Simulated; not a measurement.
## SrO (Fm-3m): Sn_Sr, q = +1

How does the lattice of SrO (Fm-3m) respond to Sn_Sr at charge +1, and which states lie at the filling edge? The model is a cell of 54 host atoms with 1 Sr taken out and 1 Sn put in.

Program: an electronic-structure code. Level of theory: plane-wave PAW DFT, r2SCAN; relaxation and single points of a defect supercell at fixed charge in a uniform background. Results are calculated unless marked as measured.

## (1) The structure

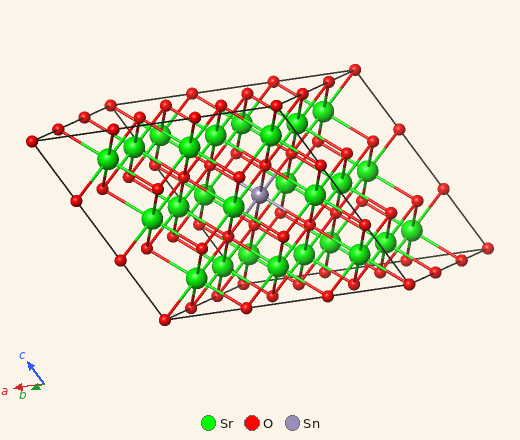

The cell as given, from a free direction (strontium green, oxygen red, tin purple). Bonds to atoms that aren't drawn are left out. Some periodic images of atoms are drawn too.

The cell holds 54 atoms: 26 Sr, 27 O and 1 Sn. Cell: a = 10.947 Å, b = 10.947 Å, c = 10.947 Å, α = 60.0°, β = 60.0°, γ = 60.0°. It derives from SrO (space group Fm-3m). Nearest the centre at fractional (0.500, 0.500, 0.500): Sn27 at 0.00 Å, O30 at 2.58 Å, O36 at 2.58 Å, O52 at 2.58 Å, O48 at 2.58 Å, O46 at 2.58 Å, O34 at 2.58 Å, Sr11 at 3.65 Å. The cell carries charge +1.

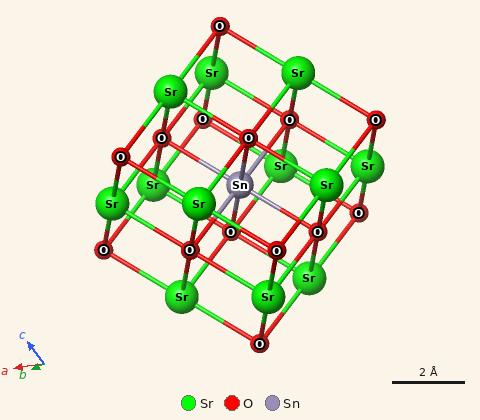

The atoms within 5 Å of the centre.

As a file:

```xyz
54
Lattice="0.0000 7.7404 7.7404 7.7404 0.0000 7.7404 7.7404 7.7404 0.0000" Properties=species:S:1:pos:R:3 pbc="T T T"
Sr    2.5801    2.5801    2.5801
O     0.0000    0.0000    0.0000
Sr    5.1603    5.1603    2.5801
O     2.5801    2.5801    0.0000
Sr    7.7404    7.7404    2.5801
O     5.1603    5.1603    0.0000
Sr    5.1603    2.5801    5.1603
O     2.5801    0.0000    2.5801
Sr    7.7404    5.1603    5.1603
O     5.1603    2.5801    2.5801
Sr   10.3205    7.7404    5.1603
O     7.7404    5.1603    2.5801
Sr    7.7404    2.5801    7.7404
O     5.1603    0.0000    5.1603
Sr   10.3205    5.1603    7.7404
O     7.7404    2.5801    5.1603
Sr   12.9007    7.7404    7.7404
O    10.3205    5.1603    5.1603
Sr    2.5801    5.1603    5.1603
O     0.0000    2.5801    2.5801
Sr    5.1603    7.7404    5.1603
O     2.5801    5.1603    2.5801
Sr    7.7404   10.3205    5.1603
O     5.1603    7.7404    2.5801
Sr    5.1603    5.1603    7.7404
O     2.5801    2.5801    5.1603
Sn    7.7404    7.7404    7.7404
O     5.1603    5.1603    5.1603
Sr   10.3205   10.3205    7.7404
O     7.7404    7.7404    5.1603
Sr    7.7404    5.1603   10.3205
O     5.1603    2.5801    7.7404
Sr   10.3205    7.7404   10.3205
O     7.7404    5.1603    7.7404
Sr   12.9007   10.3205   10.3205
O    10.3205    7.7404    7.7404
Sr    2.5801    7.7404    7.7404
O     0.0000    5.1603    5.1603
Sr    5.1603   10.3205    7.7404
O     2.5801    7.7404    5.1603
Sr    7.7404   12.9007    7.7404
O     5.1603   10.3205    5.1603
Sr    5.1603    7.7404   10.3205
O     2.5801    5.1603    7.7404
Sr    7.7404   10.3205   10.3205
O     5.1603    7.7404    7.7404
Sr   10.3205   12.9007   10.3205
O     7.7404   10.3205    7.7404
Sr    7.7404    7.7404   12.9007
O     5.1603    5.1603   10.3205
Sr   10.3205   10.3205   12.9007
O     7.7404    7.7404   10.3205
Sr   12.9007   12.9007   12.9007
O    10.3205   10.3205   10.3205
```

Known beforehand: the electronic dielectric constant, 3.86, and the static one, 21.43, computed on the host (DFPT, PBEsol, on the r2SCAN cell), and a cell off the functional's own equilibrium shifts the ionic part.

The cell's shortest repeat is 10.9 Å.

The total moment is held at 1 μB.

## (2) Relaxation, r2SCAN

Random displacements of about 0.05 Å break the site symmetry at the start, so that the relaxation can reach a distorted minimum if there is one. Forces are taken at one point at (¼, ¼, ¼). The cell holds 1 electron fewer than the neutral one, with a uniform background that keeps it neutral on the whole. The electron count is odd, so at least one spin is unpaired; this run locks the moment at 1 μB.

Input file qp1_M1.relax/input.yaml:

```yaml
crystal:
  lattice:
    - [0.0, 2.58013597, 2.58013597]
    - [2.58013597, 0.0, 2.58013597]
    - [2.58013597, 2.58013597, 0.0]
  atoms:
    - { symbol: Sr, position: [0.5, 0.5, 0.5] }
    - { symbol: O, position: [0.0, 0.0, 0.0] }
  supercell: [3, 3, 3]
  defects: [{ substitution: { at: 26, symbol: Sn } }]
total_charge: 1
basis:
  ecutwfc: 500
  xc_grid: 2
hamiltonian:
  xc: r2scan
  pseudopotentials: { kind: paw, paw: { folder: soft_1 } }
kpoints:
  mp_grid: { grid: [1, 1, 1], shift: [0.25, 0.25, 0.25] }
magnetization:
  spin_polarized: true
  initial_magnetization: 1
  spin_locking: { lock_magnetization: hard }
scf:
  occupations: { method: fixed }
  max_iter: 100
output:
  forces: true
  charged_corrections: { epsilon: 3.86, static_epsilon: 21.43 }
relax:
  f_tol: 0.02
  max_steps: 80
  random_displacement: { amplitude: 0.05, seed: 3533 }
checkpoint:
  write: "../qp1_M1.relax.run"
  compress: false
  write_wavefunctions: true
  write_every: 100000
```

On the command line:

```console
dft run input.yaml --threads 4 --pin off --max-ram 15073MiB --backend cpu --events-out ev --progress --plain --runs-dir out
```

Numbers of over 12 decimals in the logs are rounded to 6 here.

Output:

```text
[... repeated set-up lines and file paths are left out, and long positions are rounded to six places ...]
Warning: This run holds its total moment fixed (magnetization.spin_locking.lock_magnetization: hard) and mixes its density by anderson or broyden (scf.mixing.algorithm, typed or taken by auto). [...]
Engine: dft, aarch64-unknown-linux-gnu
Pseudopotentials: kind: paw
Pseudopotential: Sr, paw, valence charge 10, recommended cutoff 500 eV (meta_gga), soft_1/Sr.paw
Pseudopotential: O, paw, valence charge 6, recommended cutoff 500 eV (meta_gga), soft_1/O.paw
Pseudopotential: Sn, paw, valence charge 14, recommended cutoff 500 eV (meta_gga), soft_1/Sn.paw
Functional definition: r2SCAN
  parameter k0 = 0.174
  parameter k1 = 0.065
  parameter a1 = 4.9479
  exchange = r2scan_x(k0 = k0, k1 = k1, a1 = a1)
  correlation = r2scan_c
Crystal: 54 atoms, lattice volume = 927.516 Å³
Basis set: ecut = 500 eV, 23505 PW (Γ), exchange–correlation on 160×160×160 points (8 copies of the dense FFT grid, shifted against one another)
Bands: 272, of which v1, the nominal top of the filled ones, is band 218 counted from 1 (217 counted from 0)
Symmetry: 1 space group operations
k-points: 1
Non-local potential: Sr, projectors of the file, l = 0: 3, l = 1: 2, l = 2: 2
Non-local potential: O, projectors of the file, l = 0: 2, l = 1: 2, l = 2: 1
Non-local potential: Sn, projectors of the file, l = 0: 2, l = 1: 2, l = 2: 2, l = 3: 1
PAW form: soft (Blöchl's): semilocal exchange-correlation on the pseudo side does not see the compensation charge
PAW frozen core: Sr, regenerated for the run's functional (the file was generated under x = pbe(κ = 0.804, μ = 0.219515), c = pbe(β = 0.066725))
PAW frozen core: O, regenerated for the run's functional (the file was generated under x = pbe(κ = 0.804, μ = 0.219515), c = pbe(β = 0.066725))
PAW frozen core: Sn, regenerated for the run's functional (the file was generated under x = pbe(κ = 0.804, μ = 0.219515), c = pbe(β = 0.066725))
PAW one-centre angular grid: Sr, 302 points (default); XC on 160 Gauss nodes
PAW one-centre angular grid: O, 302 points (default); XC on 160 Gauss nodes
PAW one-centre angular grid: Sn, 590 points (default); XC on 160 Gauss nodes
Initial density: superposition of atomic densities (chi_scale 0.1, normalization cell, long waves kept (reshape's long-wave potential 0.33 eV rms))
Starting moments: Σ|m| = 1 μB on 54 of 54 sites
Initial wavefunctions: pseudopotential atomic-orbital guess
Functional: x = r2scan, c = r2scan; τ floored in thin density (d = 2e-4 eV/Å³)
SCF iter   1: F=—  HF=-113926.504793 eV  |F-HF|=—  |Δ(HF+E_count)|=         —  Δρ=3.77e-2 (↑3.77e-2 ↓3.75e-2)  dr2=7.36e1  dr2_τ=5.43e-1  dr2_m=8.25e-3  M=1.000 μB ∫|m|=1.009 μB  β_m=1.20  ethr=3.10e-3  ⟨swp⟩=18.0  Hψ=3213  notcnv=0  defer=102
preconditioner: auto → Resta (q_TF=auto, 2.405 Å⁻¹)  ε∞=3.2  [insulator: Δε(μ)=0.030 eV  Ē_g=16.119 eV  n_scr=228 (ndim 8)  ℏωp=23.9 eV  f_vac=0.000  ε∞_Penn≈3.2]
spin=Collinear: Resta preconditioning applied to the charge; magnetization (m = ρ↑ − ρ↓) channel mixes plain (no charge-response kernel on spin).
SCF iter   2: F=—  HF=-113919.252007 eV  |F-HF|=—  |Δ(HF+E_count)|=    7.25e0  Δρ=1.74e-2 (↑1.66e-2 ↓1.74e-2)  dr2=1.68e1  dr2_τ=1.95e-1  dr2_m=7.28e-2  M=1.000 μB ∫|m|=1.126 μB  β_m=1.20  ethr=3.10e-3  ⟨swp⟩=7.0  Hψ=1137  notcnv=0  defer=104  κ⁻¹=1.0e0(r=1)
SCF iter   3: F=—  HF=-113918.057387 eV  |F-HF|=—  |Δ(HF+E_count)|=    1.19e0  Δρ=1.08e-2 (↑1.08e-2 ↓1.04e-2)  dr2=6.70e0  dr2_τ=4.48e-2  dr2_m=7.21e-3  M=1.000 μB ∫|m|=1.232 μB  β_m=1.20  ethr=3.10e-3  ⟨swp⟩=3.5  Hψ=683  notcnv=0  defer=103  κ⁻¹=5.6e-2(r=2)
SCF iter   4: F=—  HF=-113918.470621 eV  |F-HF|=—  |Δ(HF+E_count)|=   4.13e-1  Δρ=4.52e-3 (↑4.23e-3 ↓4.52e-3)  dr2=7.68e-1  dr2_τ=6.83e-3  dr2_m=9.66e-3  M=1.000 μB ∫|m|=1.242 μB  β_m=1.20  ethr=1.54e-3  ⟨swp⟩=6.5  Hψ=1174  notcnv=0  defer=103  κ⁻¹=1.2e-2(r=3)
SCF iter   5: F=—  HF=-113918.580211 eV  |F-HF|=—  |Δ(HF+E_count)|=   1.10e-1  Δρ=2.60e-3 (↑2.60e-3 ↓2.55e-3)  dr2=2.40e-1  dr2_τ=2.87e-3  dr2_m=1.28e-3  M=1.000 μB ∫|m|=1.216 μB  β_m=1.20  ethr=1.77e-4  ⟨swp⟩=6.5  Hψ=786  notcnv=0  defer=104  κ⁻¹=2.9e-3(r=4)
SCF iter   6: F=—  HF=-113918.611211 eV  |F-HF|=—  |Δ(HF+E_count)|=   3.10e-2  Δρ=1.41e-3 (↑1.40e-3 ↓1.41e-3)  dr2=6.11e-2  dr2_τ=8.82e-4  dr2_m=8.75e-4  M=1.000 μB ∫|m|=1.207 μB  β_m=1.20  ethr=5.51e-5  ⟨swp⟩=6.0  Hψ=917  notcnv=0  defer=105  κ⁻¹=8.7e-4(r=5)
SCF iter   7: F=—  HF=-113918.625065 eV  |F-HF|=—  |Δ(HF+E_count)|=   1.39e-2  Δρ=4.82e-4 (↑4.82e-4 ↓4.52e-4)  dr2=5.47e-3  dr2_τ=1.17e-4  dr2_m=8.02e-5  M=1.000 μB ∫|m|=1.219 μB  β_m=1.20  ethr=1.40e-5  ⟨swp⟩=7.5  Hψ=636  notcnv=0  defer=105  κ⁻¹=2.1e-4(r=6)
SCF iter   8: F=—  HF=-113918.629111 eV  |F-HF|=—  |Δ(HF+E_count)|=   4.05e-3  Δρ=2.55e-4 (↑2.49e-4 ↓2.55e-4)  dr2=1.43e-3  dr2_τ=2.76e-5  dr2_m=3.82e-6  M=1.000 μB ∫|m|=1.221 μB  β_m=1.20  ethr=1.26e-6  ⟨swp⟩=3.5  Hψ=714  notcnv=0  defer=105  κ⁻¹=1.3e-5(r=7)
SCF iter   9: F=—  HF=-113918.629648 eV  |F-HF|=—  |Δ(HF+E_count)|=   5.37e-4  Δρ=9.12e-5 (↑9.08e-5 ↓9.12e-5)  dr2=1.65e-4  dr2_τ=4.39e-6  dr2_m=2.33e-6  M=1.000 μB ∫|m|=1.220 μB  β_m=1.20  ethr=3.28e-7  ⟨swp⟩=2.0  Hψ=838  notcnv=0  defer=105  κ⁻¹=2.9e-6(r=8)
SCF iter  10: F=—  HF=-113918.629757 eV  |F-HF|=—  |Δ(HF+E_count)|=   1.09e-4  Δρ=4.42e-5 (↑4.42e-5 ↓4.21e-5)  dr2=3.80e-5  dr2_τ=8.27e-7  dr2_m=1.84e-7  M=1.000 μB ∫|m|=1.219 μB  β_m=1.20  ethr=3.80e-8  ⟨swp⟩=2.5  Hψ=797  notcnv=0  defer=105  κ⁻¹=2.8e-6(r=8)
SCF iter  11: F=—  HF=-113918.629766 eV  |F-HF|=—  |Δ(HF+E_count)|=   9.49e-6  Δρ=1.99e-5 (↑1.85e-5 ↓1.99e-5)  dr2=7.16e-6  dr2_τ=2.05e-7  dr2_m=6.98e-8  M=1.000 μB ∫|m|=1.219 μB  β_m=1.20  ethr=2.30e-9  ⟨swp⟩=5.0  Hψ=1589  notcnv=0  κ⁻¹=1.2e-6(r=8)
SCF iter  12: F=-113918.629771 eV  HF=-113918.629771 eV  |F-HF|=1.24e-7  |Δ(HF+E_count)|=   4.92e-6  Δρ=6.24e-6 (↑5.92e-6 ↓6.24e-6)  dr2=9.77e-7  dr2_τ=1.96e-8  dr2_m=1.85e-8  M=1.000 μB ∫|m|=1.219 μB  ethr=1.65e-9  ⟨swp⟩=3.0  Hψ=1388  notcnv=0
SCF 1 converged in 12 iterations: F = -113918.629771 eV  dr2 = 9.77e-7
  greatest PAW one-centre occupation: 0.993 electrons in one spin orbital (limit 2), on the Sn atom at site 26 (counted from 0), in its partial waves of l = 2
relax step   1: F+E_penalty+E_count = -113918.62977146 eV  Δ(F+E_penalty+E_count) = +0.000e0 eV  max|allowed force component| = 8.926e-1 eV/Å  Δτ_max = 0.0000 Å  (12 SCF iters, dr2 threshold 1.00e-5 eV, accepted)
[... the SCF cycles and remarks between the steps are left out from here to the last step ...]
[...]
SCF iter   4: F=—  HF=-113919.521267 eV  |F-HF|=—  |Δ(HF+E_count)|=   2.28e-5  Δρ=6.01e-5 (↑6.01e-5 ↓5.66e-5)  dr2=9.35e-5  dr2_τ=1.62e-6  dr2_m=7.28e-7  M=1.000 μB ∫|m|=1.184 μB  β_m=1.20  ethr=2.72e-7  ⟨swp⟩=2.0  Hψ=830  notcnv=0  defer=102  κ⁻¹=1.9e-3(r=3)
SCF iter   5: F=—  HF=-113919.523032 eV  |F-HF|=—  |Δ(HF+E_count)|=   1.76e-3  Δρ=3.30e-5 (↑3.26e-5 ↓3.30e-5)  dr2=3.53e-5  dr2_τ=3.64e-7  dr2_m=9.02e-8  M=1.000 μB ∫|m|=1.184 μB  β_m=1.20  ethr=2.15e-8  ⟨swp⟩=2.0  Hψ=810  notcnv=0  defer=99  κ⁻¹=5.5e-4(r=4)
SCF iter   6: F=—  HF=-113919.523039 eV  |F-HF|=—  |Δ(HF+E_count)|=   7.41e-6  Δρ=1.24e-5 (↑1.24e-5 ↓1.18e-5)  dr2=4.00e-6  dr2_τ=7.00e-8  dr2_m=1.46e-7  M=1.000 μB ∫|m|=1.184 μB  β_m=1.20  ethr=8.12e-9  ⟨swp⟩=2.0  Hψ=816  notcnv=0  defer=99  κ⁻¹=1.3e-4(r=5)
SCF iter   7: F=—  HF=-113919.523041 eV  |F-HF|=—  |Δ(HF+E_count)|=   1.60e-6  Δρ=6.38e-6 (↑6.38e-6 ↓6.03e-6)  dr2=6.31e-7  dr2_τ=1.83e-8  dr2_m=7.21e-9  M=1.000 μB ∫|m|=1.184 μB  β_m=1.20  ethr=9.20e-10  ⟨swp⟩=2.0  Hψ=842  notcnv=0  defer=99  κ⁻¹=2.8e-5(r=6)
SCF iter   8: F=—  HF=-113919.523041 eV  |F-HF|=—  |Δ(HF+E_count)|=   3.12e-7  Δρ=3.83e-6 (↑3.73e-6 ↓3.83e-6)  dr2=2.22e-7  dr2_τ=6.39e-9  dr2_m=4.93e-10  M=1.000 μB ∫|m|=1.184 μB  β_m=1.20  ethr=1.45e-10  ⟨swp⟩=2.0  Hψ=802  notcnv=0  defer=99  κ⁻¹=4.3e-6(r=7)
SCF iter   9: F=-113919.523041 eV  HF=-113919.523041 eV  |F-HF|=1.41e-8  |Δ(HF+E_count)|=   1.35e-7  Δρ=1.10e-6 (↑1.06e-6 ↓1.10e-6)  dr2=2.09e-8  dr2_τ=6.50e-10  dr2_m=4.07e-10  M=1.000 μB ∫|m|=1.184 μB  ethr=2.30e-11  ⟨swp⟩=4.5  Hψ=1700  notcnv=0
SCF 9 converged in 9 iterations: F = -113919.523041 eV  dr2 = 2.09e-8
relax step   9: F+E_penalty+E_count = -113919.52304108 eV  Δ(F+E_penalty+E_count) = -1.391e-3 eV  max|allowed force component| = 2.624e-3 eV/Å  Δτ_max = 0.0302 Å  (9 SCF iters, accepted)
NSCF: frozen V_eff on 1 k-points
the band table was solved once a step of the walk had ended and its energy, with any forces and stress, was formed, with the checks that follow a solve (2898 applications of the Hamiltonian). They found nothing against the state; [...]
iter 1 solved again at ethr=4.82e-12 eV; its pass at ethr=3.10e-3 eV (dr2=2.10e-8 eV) is discarded
SCF iter   1: F=—  HF=-113919.523041 eV  |F-HF|=—  |Δ(HF+E_count)|=         —  Δρ=1.10e-6 (↑1.06e-6 ↓1.10e-6)  dr2=2.08e-8  dr2_τ=6.49e-10  dr2_m=4.09e-10  M=1.000 μB ∫|m|=1.184 μB  β_m=1.20  ethr=4.82e-12  ⟨swp⟩=2.5  Hψ=1803  notcnv=0
SCF iter   2: F=-113919.523041 eV  HF=-113919.523041 eV  |F-HF|=9.21e-9  |Δ(HF+E_count)|=   6.93e-9  Δρ=7.75e-7 (↑7.67e-7 ↓7.75e-7)  dr2=1.18e-8  dr2_τ=2.77e-10  dr2_m=1.67e-11  M=1.000 μB ∫|m|=1.184 μB  ethr=4.79e-12  ⟨swp⟩=3.0  Hψ=1067  notcnv=0
SCF 10 converged in 2 iterations: F = -113919.523041 eV  dr2 = 1.18e-8
NSCF: frozen V_eff on 1 k-points
the band table was solved once a step of the walk had ended and its energy, with any forces and stress, was formed, with the checks that follow a solve (1921 applications of the Hamiltonian). They found nothing against the state; [...]
SCF converged after 2 iterations
Stability not checked: this state was not tested for a lower state beside it, because the mixer in use, unlike msr1, does not test its closes by its own steps (another_mixer; see scf.mixing.algorithm and scf.lower_state_search)
Magnetization: 1.0000 μB (218.0000 up, 217.0000 down)
Absolute magnetization: 1.1794 μB (∫|ρ↑−ρ↓|, with the PAW one-centre terms)
Spin contamination: 0.0042 ħ² per cell (⟨S²⟩ above its minimum at these occupations)
Per-site moments (μB) at R_I (Å): [(2.156580814042515e-5, 1.063420), (0.0085878, 1.036600), (4.19602129052823e-8, 1.063674), [... 51 left out ...]
Free energy (F): -113919.523041 eV
Harris-Foulkes:  -113919.523041 eV  (|F-HF|=9.21e-9)
Internal energy: -113919.523041 eV  (E = F + TS)
E sigma→0 (E₀):  -113919.523041 eV
Fermi energy:    8.959723 (↑ 8.959723, ↓ 7.493002) eV
--- Per-component energies (eV) ---
  E_band       = -1960.191335
  E_kinetic    = 10862.284643
  E_local      = -24636.187959  (includes V_loc(G=0)·N_el)
  E_nonlocal   = 7583.826884
  E_hartree    = 6908.482107
  E_xc         = -6365.252880
  E_vxc        = -7343.118372  (∫ρ·V_xc dr)
  E_paw        = -79342.371198  (= ΣΔE_a)
  E_vpaw       = -2666.829513  (= ΣTr[D̂ρ^β])
  E_aug_tail   = 0.007462  (compensation charges beyond the density's cutoff)
  E_vtau       = 422.861250  (kinetic-family band-sum trace: ∫τ·v_τ [+ j·A + Jᵃ·Aᵃ] dr)
  E_ewald      = -28926.388070
  E_core_change = -3.924030  (= ΣΔE_core)
  E_smearing   = -0.000000  (= −TS)
  E_closure    = 0.000000  (closes the sum)
  E_deformation_potential = 18.476627  (in the stress; not in F)
  Σ components = -113919.523041   (vs F -113919.523041, Δ=0.00e0)
--- Forces (eV/Å), atoms counted from 1 ---
  atom   1  Sr    -0.00013511    -0.00040993     0.00012527
  atom   2  O     -0.00034239     0.00102582    -0.00043315
  [... 6 atoms left out ...]
  atom   9  Sr     0.00014128    -0.00011128    -0.00019920
  [... 1 atom left out ...]
  atom  11  Sr    -0.00032816     0.00022759    -0.00065411
  [... 3 atoms left out ...]
  atom  15  Sr     0.00019327    -0.00079113    -0.00003424
  [... 11 atoms left out ...]
  atom  27  Sn    -0.00018016    -0.00268721    -0.00108813
  [... 2 atoms left out ...]
  atom  30  O     -0.00069259    -0.00159340     0.00027289
  [... 3 atoms left out ...]
  atom  34  O     -0.00123296    -0.00100633    -0.00076342
  [... 1 atom left out ...]
  atom  36  O     -0.00229658    -0.00031025    -0.00007221
  [... 9 atoms left out ...]
  atom  46  O     -0.00009754    -0.00160558     0.00007340
  [... 1 atom left out ...]
  atom  48  O      0.00080137     0.00165969    -0.00015763
  [... 3 atoms left out ...]
  atom  52  O      0.00090627    -0.00025367    -0.00140732
  [... 2 atoms left out ...]
  max |Σ_I F_I| component: 3.48e-3 eV/Å
--- Charged-cell corrections in eV (Makov–Payne, q = +1.000 e, ε = 21.430) ---
  F (periodic)     = -113919.523041  (uncorrected; the corrections below are reported, never added to it)
  E_corr1          = +0.099502  (monopole, q²α_M/2εL)
  F Makov-Payne    = -113919.423539  (F + E_corr1; no measured alignment; for a localised charge, not one spread in a band: unchecked)
  no potential alignment in this run, which stands beside a crystal: run the host's input off dft write-host-input, and read the two finished runs by dft place-levels (neither reads a slab, a wire or a sheet, whose cell leaves a vacuum)
--- Band table (eV) ---
  k-point 0 ↑: bands = ["-25.9852", "-25.9425", "-25.9419", "-25.7897", [... 264 left out ...] "15.5398", "15.6599", "15.6608", "15.8380"]
  k-point 0 ↓: bands = ["-25.9829", "-25.9402", "-25.9396", "-25.7895", [... 264 left out ...] "15.5485", "15.6664", "15.6673", "15.8658"]
--- Relaxed structure (9 steps of the walk, 8 accepted, 0 SCFs on fresh bases) ---
  F+E_penalty+E_count = -113919.52304108 eV   max|allowed force component| = 2.624e-3 eV/Å
  atoms:
    - { symbol: Sr, position: [0.167081, 0.166802, 0.166190] }
    - { symbol: O, position: [0.002796, 0.002729, 0.001936] }
    [... 6 atoms left out ...]
    - { symbol: Sr, position: [0.162017, 0.499359, 0.498731] }
    [... 1 atom left out ...]
    - { symbol: Sr, position: [0.166302, 0.503327, 0.832049] }
    [... 3 atoms left out ...]
    - { symbol: Sr, position: [0.166354, 0.832609, 0.502694] }
    [... 11 atoms left out ...]
    - { symbol: Sn, position: [0.492243, 0.491598, 0.491269] }
    [... 2 atoms left out ...]
    - { symbol: O, position: [0.353806, 0.353435, 0.642371] }
    [... 3 atoms left out ...]
    - { symbol: O, position: [0.353838, 0.642868, 0.352945] }
    [... 1 atom left out ...]
    - { symbol: O, position: [0.325541, 0.672123, 0.671530] }
    [... 9 atoms left out ...]
    - { symbol: O, position: [0.643263, 0.353416, 0.352907] }
    [... 1 atom left out ...]
    - { symbol: O, position: [0.672033, 0.325601, 0.671096] }
    [... 3 atoms left out ...]
    - { symbol: O, position: [0.672349, 0.672019, 0.324712] }
    [... 2 atoms left out ...]
```

Run time: 7.1 min. Hardware: 4 threads of Arm Neoverse V1, shared host; peak memory 3.9 GiB; 28 min of CPU time.

[end of part 1 of 2]

[Logs are printed without paths, hosts, clocks, repeated set-up lines and the standing remarks that a program may print on its own settings, such as how far it seeks lower states.]

[Hosts, paths, dates, database ids (printed as entryN), source tags and the programs' standing remarks are cut or masked in the printed files.]

[A defect's name tells the site on which it was built; relaxed atoms can leave that site.]

[For some hosts the program warned that the k-mesh of the response run may be too coarse for force constants and the static dielectric constant; such warnings are not shown here.]
